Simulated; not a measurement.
# Geometry relaxation, with input and output: CH₅ClSi

The run: geometry relaxation of CH₅ClSi. Method and program: RKS PBE0-D4/def2-TZVP.

Figures and captions count atoms from 1; the log counts them from 0 in places.

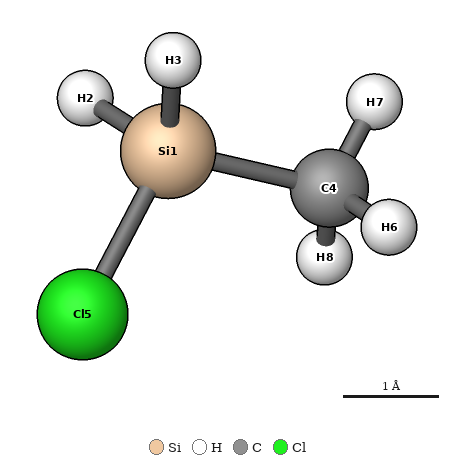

Fig. 1: The input geometry (ball-and-stick view, seen at a tilt; atoms are numbered from 1 in the order of the input). Bond lengths as drawn: Cl–Si 2.06 Å, C–H 1.09 Å, C–Si 1.86 Å and H–Si 1.48 Å.

The input
```yaml
crystal:
  periodic: [false, false, false]
  atoms:
    - {symbol: Si, position_ang: [-1.378533, 1.031743, -0.006915]}
    - {symbol: H, position_ang: [-1.408096, -0.343587, 0.550253]}
    - {symbol: H, position_ang: [-2.764256, 1.464510, -0.311174]}
    - {symbol: C, position_ang: [-0.284598, 1.140617, -1.502326]}
    - {symbol: Cl, position_ang: [-0.662107, 2.272920, 1.474439]}
    - {symbol: H, position_ang: [-0.269953, 2.158699, -1.896550]}
    - {symbol: H, position_ang: [-0.654383, 0.471860, -2.284652]}
    - {symbol: H, position_ang: [0.738088, 0.849369, -1.255613]}
basis:
  gaussian: {orbitals: def2-TZVP}
hamiltonian: {xc: pbe0, dispersion: d4}
relax: {f_tol: 0.005, max_steps: 200}
```

Command:
```bash
dft run in.yaml --threads 8 --pin off --events-out ev --progress --plain --max-ram 19148MiB
```

What the program printed
```
Functional definition: PBE0
  name "PBE0"
  cite "Adamo & Barone, J. Chem. Phys. 110, 6158 (1999) doi:10.1063/1.478522"
  cite "Perdew, Burke & Ernzerhof, Phys. Rev. Lett. 77, 3865 (1996) doi:10.1103/PhysRevLett.77.3865"
  parent pbe
  parameter a = 0.25
  parameter kappa = 0.804
  parameter beta = 0.06672455060314922
  exchange = (1 - a)*pbe_x(kappa = kappa, mu = beta*pi^2/3) + a*exact_x
  correlation = pbe_c(beta = beta)
936 factors; their error is unknown
mean field evaluation 1: about -21507.6913 eV, gradient 4.7e1 eV
mean field evaluation 2: about -21506.0362 eV, gradient 5.0e1 eV
mean field evaluation 4: about -21512.6071 eV, gradient 1.7e0 eV
mean field evaluation 8: about -21512.6125 eV, gradient 9.5e-2 eV
mean field evaluation 16: about -21512.6787 eV, gradient 7.6e-5 eV
mean field -21512.67874774 eV, -790.5763621621 hartree, gradient 7.6e-5 eV, S^2 0.000000; 0 other end points of the search recorded, 0 dependent functions left out
the calculation of the forces begins
reference -21512.67877687 eV, -790.5763632327 hartree; 21, 21 occupied and 114, 114 virtual orbitals, 936 factors
relax step   1: F+E_penalty+E_count = -21512.80209844 eV  Δ(F+E_penalty+E_count) = +0.000e0 eV  max|allowed force component| = 4.046e-2 eV/Å  Δτ_max = 0.0000 Å  (26 SCF iters, accepted)
these checks for a lower state are left out or cut short: starts, cluster_reference, orbital_swaps, neighbouring_geometries, increment
936 factors; their error is unknown
mean field -21512.67880978 eV, -790.5763644419 hartree, gradient 2.3e-5 eV, S^2 0.000000; 0 other end points of the search recorded, 0 dependent functions left out
the calculation of the forces begins
reference -21512.67883892 eV, -790.5763655128 hartree; 21, 21 occupied and 114, 114 virtual orbitals, 936 factors
relax step   2: F+E_penalty+E_count = -21512.80219147 eV  Δ(F+E_penalty+E_count) = -9.302e-5 eV  max|allowed force component| = 7.177e-3 eV/Å  Δτ_max = 0.0036 Å  (29 SCF iters, accepted)
these checks for a lower state are left out or cut short: starts, cluster_reference, orbital_swaps, neighbouring_geometries, increment
936 factors; their error is unknown
mean field -21512.67883974 eV, -790.5763655429 hartree, gradient 1.2e-5 eV, S^2 0.000000; 0 other end points of the search recorded, 0 dependent functions left out
the calculation of the forces begins
reference -21512.67886888 eV, -790.5763666139 hartree; 21, 21 occupied and 114, 114 virtual orbitals, 936 factors
relax step   3: F+E_penalty+E_count = -21512.80220505 eV  Δ(F+E_penalty+E_count) = -1.358e-5 eV  max|allowed force component| = 2.656e-3 eV/Å  Δτ_max = 0.0015 Å  (21 SCF iters, accepted)
936 factors; their error is unknown
mean field evaluation 32: about -21512.6788 eV, gradient 1.3e-5 eV
```

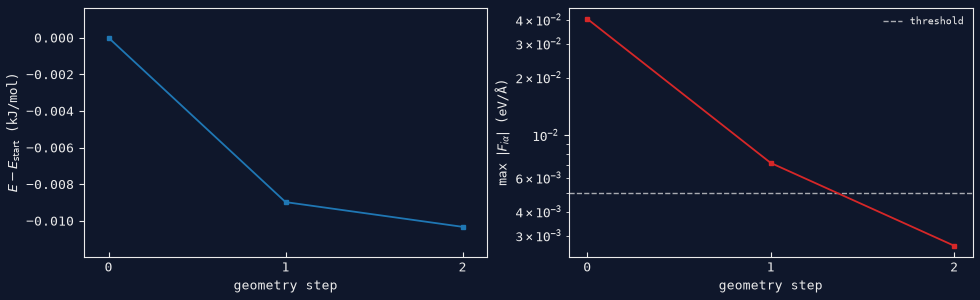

Fig. 2: Progress of the relaxation, step by step (the first geometry is step 0 here and step 1 in the log). Over 2 geometry steps the energy falls by 0.01 kJ/mol. Largest force component: 0.04 eV/Å at the start, 0.0027 eV/Å at the end. No atom moves by more than 0.005 Å after the best rigid fit.

```
mean field -21512.67883974 eV, -790.5763655429 hartree, gradient 1.3e-5 eV, S^2 0.000000; 1 other end points of the search recorded, 0 dependent functions left out
the calculation of the forces begins
reference -21512.67886888 eV, -790.5763666139 hartree; 21, 21 occupied and 114, 114 virtual orbitals, 936 factors
Total energy: -21512.80223419 eV, -790.5809002055 hartree
Atom 0 at    -1.380264     1.030069    -0.006145 Å, force    -0.000188     0.000415     0.002030 eV/Å
Atom 1 at    -1.404404    -0.344578     0.550592 Å, force    -0.000190     0.001178     0.000427 eV/Å
Atom 2 at    -2.765037     1.464504    -0.312371 Å, force    -0.000132    -0.001202     0.000747 eV/Å
Atom 3 at    -0.285262     1.140363    -1.501586 Å, force    -0.000224    -0.000731    -0.002656 eV/Å
Atom 4 at    -0.662397     2.275440     1.472367 Å, force    -0.000857    -0.000438    -0.000896 eV/Å
Atom 5 at    -0.267353     2.159054    -1.894031 Å, force     0.001041     0.000527     0.000485 eV/Å
Atom 6 at    -0.656160     0.474680    -2.286028 Å, force    -0.000114     0.001013    -0.000586 eV/Å
Atom 7 at     0.737040     0.846598    -1.255335 Å, force     0.000663    -0.000762     0.000449 eV/Å
Dipole moment:     0.010841    -0.160845    -0.354176 e Å
```

Trajectory as extended XYZ (Å, eV, eV/Å), 3 frames, from step=1 to step=3
```
8
Properties=species:S:1:pos:R:3:forces:R:3 step=1 energy=-21512.80210
Si   -1.3785    1.0317   -0.0069   -0.0347  -0.0405   0.0208
H    -1.4081   -0.3436    0.5503    0.0117   0.0121  -0.0088
H    -2.7643    1.4645   -0.3112    0.0027   0.0093  -0.0065
C    -0.2846    1.1406   -1.5023   -0.0010   0.0033  -0.0055
Cl   -0.6621    2.2729    1.4744    0.0087   0.0128   0.0047
H    -0.2700    2.1587   -1.8965    0.0063  -0.0023  -0.0034
H    -0.6544    0.4719   -2.2847   -0.0019   0.0040  -0.0016
H     0.7381    0.8494   -1.2556    0.0082   0.0012   0.0004
8
Properties=species:S:1:pos:R:3:forces:R:3 step=2 energy=-21512.80219
Si   -1.3803    1.0299   -0.0063   -0.0019  -0.0022   0.0047
H    -1.4049   -0.3452    0.5500   -0.0012   0.0064  -0.0011
H    -2.7647    1.4656   -0.3127    0.0000  -0.0034   0.0017
C    -0.2853    1.1405   -1.5012   -0.0010  -0.0026  -0.0072
Cl   -0.6616    2.2748    1.4719   -0.0005   0.0013   0.0038
H    -0.2686    2.1589   -1.8945    0.0016  -0.0001   0.0005
H    -0.6557    0.4737   -2.2850    0.0008   0.0013  -0.0032
H     0.7373    0.8479   -1.2548    0.0022  -0.0007   0.0008
8
Properties=species:S:1:pos:R:3:forces:R:3 step=3 energy=-21512.80220
Si   -1.3803    1.0301   -0.0061   -0.0002   0.0004   0.0020
H    -1.4044   -0.3446    0.5506   -0.0002   0.0012   0.0004
H    -2.7650    1.4645   -0.3124   -0.0001  -0.0012   0.0007
C    -0.2853    1.1404   -1.5016   -0.0002  -0.0007  -0.0027
Cl   -0.6624    2.2754    1.4724   -0.0009  -0.0004  -0.0009
H    -0.2674    2.1591   -1.8940    0.0010   0.0005   0.0005
H    -0.6562    0.4747   -2.2860   -0.0001   0.0010  -0.0006
H     0.7370    0.8466   -1.2553    0.0007  -0.0008   0.0004
```

Key numbers

| quantity | value |
| --- | --- |
| outcome | converged |
| total energy | −21512.8022 eV |
| mean-field energy | −21512.6789 eV |
| dispersion energy | −0.1234 eV |
| SCF solution under orbital rotations | stable |
| largest force (length of the vector) at the end | 0.003 eV/Å |
| dipole moment | 1.87 D |
| hardware | 8 threads of Intel Xeon @ 2.50GHz, 31 GiB of memory available, shared host |
| wall time | 2.9 s (CPU time 18 s) |
| peak memory | 0.6 GiB |
